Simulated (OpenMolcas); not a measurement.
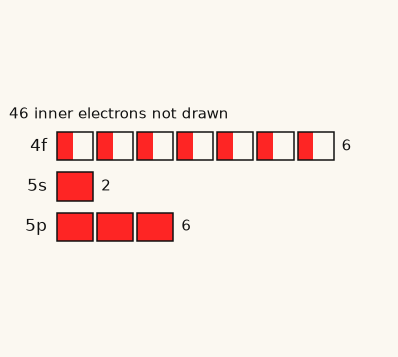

Fig. 1: The outer shells of the leading configuration of the lowest level: a box for each of the 2l + 1 orbitals, shaded by the share of the shell that is filled, with the electron count at the right.

**Multiconfigurational calculation: Sm²⁺ (part 1 of 2)**

Sm²⁺, among 4 point charges of −1 e at 2.4 Å, tetrahedron (Td), whose field is part of the energies. Computed at this level: state-averaged CASSCF, active space 6 electrons in the shell 4f, basis ANO-RCC-VDZP, DKH2 scalar Hamiltonian, spin-orbit coupling by RASSI with atomic mean-field integrals (OpenMolcas).

### Input
```
&GATEWAY
Coord
1

Sm 0.0 0.0 0.0
Basis=ANO-RCC-VDZP
Group=NoSym
NoMove
AngMom=0.0 0.0 0.0
AMFI
XField
4 Angstrom 0
1.385641 1.385641 1.385641 -1.000000
1.385641 -1.385641 -1.385641 -1.000000
-1.385641 1.385641 -1.385641 -1.000000
-1.385641 -1.385641 1.385641 -1.000000
&SEWARD
&RASSCF
FileOrb=start.orb
Symmetry=1
Spin=7
nActEl=6 0 0
Inactive=27
Ras2=7
CIRoot=7 7 1
SDav=7
CIMx=300
Iter=120 100
PrWF=0.3
OrbListing=Nothing
MaxOrb=0
>>> COPY $Project.JobIph JOB001
&RASSCF
FileOrb=start.orb
Symmetry=1
Spin=5
nActEl=6 0 0
Inactive=27
Ras2=7
CIRoot=140 140 1
SDav=140
CIMx=300
Iter=120 100
PrWF=0.3
OrbListing=Nothing
MaxOrb=0
CIOnly
>>> COPY $Project.JobIph JOB002
&RASSCF
FileOrb=start.orb
Symmetry=1
Spin=3
nActEl=6 0 0
Inactive=27
Ras2=7
CIRoot=162 162 1
SDav=588
CIMx=300
Iter=120 100
PrWF=0.3
OrbListing=Nothing
MaxOrb=0
CIOnly
>>> COPY $Project.JobIph JOB003
&RASSCF
FileOrb=start.orb
Symmetry=1
Spin=1
nActEl=6 0 0
Inactive=27
Ras2=7
CIRoot=162 162 1
SDav=490
CIMx=300
Iter=120 100
PrWF=0.3
OrbListing=Nothing
MaxOrb=0
CIOnly
>>> COPY $Project.JobIph JOB004
&RASSI
NrOfJobIphs=3 7 86 75
1 2 3 4 5 6 7
1 2 3 4 5 6 7 8 9 10 11 12 13 14 15 16 17 18 19 20 21 22 23 24 25 26 27
28 29 30 31 32 33 34 35 36 37 38 39 40 41 42 43 44 45 46 47 48 49 50 51
52 53 54 55 56 57 58 59 60 61 62 63 64 65 66 67 68 69 70 71 72 73 74 75
76 77 78 79 80 81 82 83 84 85 86
1 2 3 4 5 6 7 8 9 10 11 12 13 14 15 16 17 18 19 20 21 22 23 24 25 26 27
28 29 30 31 32 33 34 35 36 37 38 39 40 41 42 43 44 45 46 47 48 49 50 51
52 53 54 55 56 57 58 59 60 61 62 63 64 65 66 67 68 69 70 71 72 73 74 75
IphNames
JOB001
JOB002
JOB003
EJob
SpinOrbit
DIPRint=1.0
SOCoupling=1000.0
Subsets=2
Property=9
'ANGMOM' 1 'ANGMOM' 2 'ANGMOM' 3 'MLTPL  1' 1 'MLTPL  1' 2 'MLTPL  1' 3
'AMFI' 1 'AMFI' 2 'AMFI' 3
SOProperty=3
'ANGMOM' 1 'ANGMOM' 2 'ANGMOM' 3
```

The file start.orb holds starting orbitals from an earlier step. A driver script formed the levels outside the program, from RASSI's spin-orbit matrix and the active-space energies, averaged over the components of each term or state.

Hardware: 1 CPU thread, shared host.

Launched with:
```bash
OMP_NUM_THREADS=1 MOLCAS_MEM=2252 MOLCAS_PROJECT=a pymolcas a.inp > a.log  # once for each step of the input, in one work folder
```

### Log (extracts)
```
--- SEWARD ---
Basis set label: SM.ANO-RCC...7S6P4D2F1G.

      Electronic valence basis set:
      ------------------
      Associated Effective Charge  62.000000 au
      Associated Actual Charge     62.000000 au
      Nuclear Model: Point charge

      Shell  nPrim  nBasis  Cartesian Spherical Contaminant
         s      25       7        X
         p      22       6        X
         d      15       4                 X
         f      11       2                 X
         g       4       1                 X
                  Relativistic Douglas-Kroll-Hess integrals:
                    - DKH order of Hamiltonian: 2
                    - DKH order of Properties : 0
                  Atomic mean-field integrals
--- RASSCF ---
Wave function specifications:
      -----------------------------

      Number of closed shell electrons          54
      Number of electrons in active shells       6
      Max number of holes in RAS1 space          0
      Max nr of electrons in RAS3 space          0
      Number of inactive orbitals               27
      Number of active orbitals                  7
      Number of secondary orbitals              34
      Spin quantum number                      3.0
      State symmetry                             1
Orbital specifications:
      -----------------------

      Symmetry species                           1
                                                 a
      Frozen orbitals                            0
      Inactive orbitals                         27
      Active orbitals                            7
      RAS1 orbitals                              0
      RAS2 orbitals                              7
      RAS3 orbitals                              0
      Secondary orbitals                        34
      Deleted orbitals                           0
      Number of basis functions                 68
      Number of CSFs                             7
      Number of root(s) required                 7
      Iter CI   SX   CI       RASSCF       Energy    max ROT     max BLB   max BLB  Level Ln srch  Step   QN
          iter iter root      energy       change     param      element    value   shift minimum  type update
 Nr of preliminary CI iterations:   1
      Total energies have been shifted. Add               -10000.00 au
        1   1    8    0  -419.63672654    0.00E+00  -2.32E-02   21  50 1  5.47E-02*  0.71   0.00    SX    NO
        2   1    8    0  -419.64396346   -7.24E-03* -1.21E-02   18  42 1  3.52E-02*  0.61   0.00    SX    NO
        3   1    8    0  -419.64598016   -2.02E-03* -7.58E-03   21  50 1  1.85E-02*  0.67   0.00    SX    NO
        4   1    7    0  -419.64668239   -7.02E-04*  4.26E-03   16  40 1  1.15E-02*  0.63   0.00    SX    NO
        5   1    7    0  -419.64692171   -2.39E-04*  1.90E-03   18  42 1 -6.49E-03*  0.65   0.69    QN   YES
        6   1    7    0  -419.64703260   -1.11E-04*  2.54E-03   25  44 1  2.08E-03*  0.64   1.29    QN   YES
        7   1    6    0  -419.64705642   -2.38E-05*  1.36E-03   25  44 1  6.44E-04*  0.64   1.54    LS   YES
        8   1    6    0  -419.64705974   -3.32E-06* -8.70E-04   20  49 1 -1.10E-03*  0.64   1.01    QN   YES
        9   1    6    0  -419.64706358   -3.83E-06* -4.98E-04   26  41 1 -3.32E-04*  0.64   1.57    LS   YES
       10   1    6    0  -419.64706416   -5.86E-07*  2.48E-04   26  46 1 -3.62E-04*  0.64   1.00    QN   YES
       11   1    6    0  -419.64706454   -3.79E-07*  3.43E-04   26  46 1 -2.10E-04*  0.64   2.38    LS   YES
       12   1    5    0  -419.64706473   -1.93E-07* -3.26E-05   27  39 1  5.21E-05   0.64   1.00    QN   YES
       13   1    5    0  -419.64706474   -8.55E-09  -3.37E-05   27  39 1  2.58E-05   0.64   1.84    QN   YES
      Convergence after 13 iterations
       14   1    5    0  -419.64706474   -2.41E-09  -3.37E-05   27  48 1 -2.34E-06   0.64   1.84    QN   YES
      Natural orbitals and occupation numbers for root  1
      sym 1:   1.000000  -0.000000   1.000000   1.000000   1.000000   1.000000   1.000000
      Natural orbitals and occupation numbers for root  2
      sym 1:   1.000000   1.000000  -0.000000   1.000000   1.000000   1.000000   1.000000
      Natural orbitals and occupation numbers for root  3
      sym 1:   1.000000   1.000000   1.000000   1.000000  -0.000000   1.000000   1.000000
::    RASSCF root number  1 Total energy: -10419.64802586
::    RASSCF root number  2 Total energy: -10419.64713958
::    RASSCF root number  3 Total energy: -10419.64713958
::    RASSCF root number  4 Total energy: -10419.64713958
::    RASSCF root number  5 Total energy: -10419.64666954
::    RASSCF root number  6 Total energy: -10419.64666954
::    RASSCF root number  7 Total energy: -10419.64666954
--- RASSCF ---
Wave function specifications:
      -----------------------------

      Number of closed shell electrons          54
      Number of electrons in active shells       6
      Max number of holes in RAS1 space          0
      Max nr of electrons in RAS3 space          0
      Number of inactive orbitals               27
      Number of active orbitals                  7
      Number of secondary orbitals              34
      Spin quantum number                      2.0
      State symmetry                             1
Orbital specifications:
      -----------------------

      Symmetry species                           1
                                                 a
      Frozen orbitals                            0
      Inactive orbitals                         27
      Active orbitals                            7
      RAS1 orbitals                              0
      RAS2 orbitals                              7
      RAS3 orbitals                              0
      Secondary orbitals                        34
      Deleted orbitals                           0
      Number of basis functions                 68
      Number of CSFs                           140
      Number of root(s) required               140
      Iter CI   SX   CI       RASSCF       Energy    max ROT     max BLB   max BLB  Level Ln srch  Step   QN
          iter iter root      energy       change     param      element    value   shift minimum  type update
 Nr of preliminary CI iterations:   1
        1   1    0    0-10419.44703704    0.00E+00   0.00E+00   31  56 1 -1.79E-02*  0.00   0.00    SX    NO
      Natural orbitals and occupation numbers for root  1
      sym 1:   0.950805   0.812045   0.820396   0.839464   0.807661   0.818310   0.951320
      Natural orbitals and occupation numbers for root  2
      sym 1:   0.781154   0.812045   0.906282   0.926663   0.919975   0.874200   0.779681
      Natural orbitals and occupation numbers for root  3
      sym 1:   0.911665   0.909335   0.781462   0.782075   0.816574   0.872865   0.926025
::    RASSCF root number  1 Total energy: -10419.54855225
::    RASSCF root number  2 Total energy: -10419.54855225
::    RASSCF root number  3 Total energy: -10419.54836777
::    RASSCF root number  4 Total energy: -10419.54836777
::    RASSCF root number  5 Total energy: -10419.54836777
::    RASSCF root number  6 Total energy: -10419.53461307
::    RASSCF root number  7 Total energy: -10419.53458278
::    RASSCF root number  8 Total energy: -10419.53458278
::    RASSCF root number  9 Total energy: -10419.53458278
::    RASSCF root number 10 Total energy: -10419.53456554
::    RASSCF root number 11 Total energy: -10419.53456554
::    RASSCF root number 12 Total energy: -10419.53392018
::    RASSCF root number 13 Total energy: -10419.53392018
::    RASSCF root number 14 Total energy: -10419.53392018
::    RASSCF root number 15 Total energy: -10419.53372393
::    RASSCF root number 16 Total energy: -10419.53372393
::    RASSCF root number 17 Total energy: -10419.53372393
::    RASSCF root number 18 Total energy: -10419.53351429
::    RASSCF root number 19 Total energy: -10419.53351429
::    RASSCF root number 20 Total energy: -10419.53345672
::    RASSCF root number 21 Total energy: -10419.53345672
::    RASSCF root number 22 Total energy: -10419.53345672
::    RASSCF root number 23 Total energy: -10419.52916643
::    RASSCF root number 24 Total energy: -10419.52916643
::    RASSCF root number 25 Total energy: -10419.52916643
::    RASSCF root number 26 Total energy: -10419.52881391
::    RASSCF root number 27 Total energy: -10419.52881391
::    RASSCF root number 28 Total energy: -10419.52872574
::    RASSCF root number 29 Total energy: -10419.52872574
::    RASSCF root number 30 Total energy: -10419.52872574
--- RASSCF ---
Wave function specifications:
      -----------------------------

      Number of closed shell electrons          54
      Number of electrons in active shells       6
      Max number of holes in RAS1 space          0
      Max nr of electrons in RAS3 space          0
      Number of inactive orbitals               27
      Number of active orbitals                  7
      Number of secondary orbitals              34
      Spin quantum number                      1.0
      State symmetry                             1
Orbital specifications:
      -----------------------

      Symmetry species                           1
                                                 a
      Frozen orbitals                            0
      Inactive orbitals                         27
      Active orbitals                            7
      RAS1 orbitals                              0
      RAS2 orbitals                              7
      RAS3 orbitals                              0
      Secondary orbitals                        34
      Deleted orbitals                           0
      Number of basis functions                 68
      Number of CSFs                           588
      Number of root(s) required               162
      Iter CI   SX   CI       RASSCF       Energy    max ROT     max BLB   max BLB  Level Ln srch  Step   QN
          iter iter root      energy       change     param      element    value   shift minimum  type update
 Nr of preliminary CI iterations:   1
        1   1    0    0-10419.44069768    0.00E+00   0.00E+00   31  56 1 -1.91E-02*  0.00   0.00    SX    NO
      Natural orbitals and occupation numbers for root  1
      sym 1:   0.850273   0.848469   0.864876   0.867348   0.860432   0.853464   0.855140
      Natural orbitals and occupation numbers for root  2
      sym 1:   0.867377   0.849092   0.851438   0.857071   0.855091   0.852192   0.867738
      Natural orbitals and occupation numbers for root  3
      sym 1:   0.852488   0.848267   0.860530   0.867021   0.864581   0.850539   0.856573
::    RASSCF root number  1 Total energy: -10419.46506728
::    RASSCF root number  2 Total energy: -10419.46506728
::    RASSCF root number  3 Total energy: -10419.46506728
::    RASSCF root number  4 Total energy: -10419.46000431
::    RASSCF root number  5 Total energy: -10419.46000431
::    RASSCF root number  6 Total energy: -10419.46000431
::    RASSCF root number  7 Total energy: -10419.45999716
::    RASSCF root number  8 Total energy: -10419.45999716
::    RASSCF root number  9 Total energy: -10419.45996611
::    RASSCF root number 10 Total energy: -10419.45996611
::    RASSCF root number 11 Total energy: -10419.45996611
::    RASSCF root number 12 Total energy: -10419.45994434
::    RASSCF root number 13 Total energy: -10419.45994434
::    RASSCF root number 14 Total energy: -10419.45994434
::    RASSCF root number 15 Total energy: -10419.45985002
::    RASSCF root number 16 Total energy: -10419.45985002
::    RASSCF root number 17 Total energy: -10419.45984762
::    RASSCF root number 18 Total energy: -10419.45984762
::    RASSCF root number 19 Total energy: -10419.45984762
::    RASSCF root number 20 Total energy: -10419.45984327
::    RASSCF root number 21 Total energy: -10419.45969265
::    RASSCF root number 22 Total energy: -10419.45969265
::    RASSCF root number 23 Total energy: -10419.45969265
::    RASSCF root number 24 Total energy: -10419.45969217
::    RASSCF root number 25 Total energy: -10419.45969217
::    RASSCF root number 26 Total energy: -10419.45969217
::    RASSCF root number 27 Total energy: -10419.45630163
::    RASSCF root number 28 Total energy: -10419.45630163
::    RASSCF root number 29 Total energy: -10419.45630163
::    RASSCF root number 30 Total energy: -10419.45630058
--- RASSCF ---
Wave function specifications:
      -----------------------------

      Number of closed shell electrons          54
      Number of electrons in active shells       6
      Max number of holes in RAS1 space          0
      Max nr of electrons in RAS3 space          0
      Number of inactive orbitals               27
      Number of active orbitals                  7
      Number of secondary orbitals              34
      Spin quantum number                      0.0
      State symmetry                             1
Orbital specifications:
      -----------------------

      Symmetry species                           1
                                                 a
      Frozen orbitals                            0
      Inactive orbitals                         27
      Active orbitals                            7
      RAS1 orbitals                              0
      RAS2 orbitals                              7
      RAS3 orbitals                              0
      Secondary orbitals                        34
      Deleted orbitals                           0
      Number of basis functions                 68
      Number of CSFs                           490
      Number of root(s) required               162
      Iter CI   SX   CI       RASSCF       Energy    max ROT     max BLB   max BLB  Level Ln srch  Step   QN
          iter iter root      energy       change     param      element    value   shift minimum  type update
 Nr of preliminary CI iterations:   1
        1   1    0    0-10419.39358757    0.00E+00   0.00E+00   31  56 1 -2.34E-02*  0.00   0.00    SX    NO
      Natural orbitals and occupation numbers for root  1
      sym 1:   0.861466   0.849462   0.855381   0.861466   0.855381   0.855381   0.861466
      Natural orbitals and occupation numbers for root  2
      sym 1:   0.919498   0.494420   0.915695   0.919498   0.915695   0.915695   0.919498
      Natural orbitals and occupation numbers for root  3
      sym 1:   1.042480   0.345105   1.160289   0.659426   0.983591   0.886957   0.922152
::    RASSCF root number  1 Total energy: -10419.42735609
::    RASSCF root number  2 Total energy: -10419.42358030
::    RASSCF root number  3 Total energy: -10419.42356085
::    RASSCF root number  4 Total energy: -10419.42356085
::    RASSCF root number  5 Total energy: -10419.42356085
::    RASSCF root number  6 Total energy: -10419.42353565
::    RASSCF root number  7 Total energy: -10419.42353565
::    RASSCF root number  8 Total energy: -10419.42353565
::    RASSCF root number  9 Total energy: -10419.42349056
::    RASSCF root number 10 Total energy: -10419.42336958
::    RASSCF root number 11 Total energy: -10419.42336958
::    RASSCF root number 12 Total energy: -10419.42336958
::    RASSCF root number 13 Total energy: -10419.42334619
::    RASSCF root number 14 Total energy: -10419.42334619
::    RASSCF root number 15 Total energy: -10419.42316614
::    RASSCF root number 16 Total energy: -10419.42316614
::    RASSCF root number 17 Total energy: -10419.42316614
::    RASSCF root number 18 Total energy: -10419.42313906
::    RASSCF root number 19 Total energy: -10419.42313906
::    RASSCF root number 20 Total energy: -10419.42313906
::    RASSCF root number 21 Total energy: -10419.42277692
::    RASSCF root number 22 Total energy: -10419.42277692
::    RASSCF root number 23 Total energy: -10419.42277542
::    RASSCF root number 24 Total energy: -10419.42277542
::    RASSCF root number 25 Total energy: -10419.42277542
::    RASSCF root number 26 Total energy: -10419.42277252
::    RASSCF root number 27 Total energy: -10419.41821442
::    RASSCF root number 28 Total energy: -10419.41821442
::    RASSCF root number 29 Total energy: -10419.41821250
::    RASSCF root number 30 Total energy: -10419.41821250
```

(Continued in part 2.) Outcome of the run: converged.

Cost: the OpenMolcas run behind this took 2 min of wall time on one thread (processor not recorded).
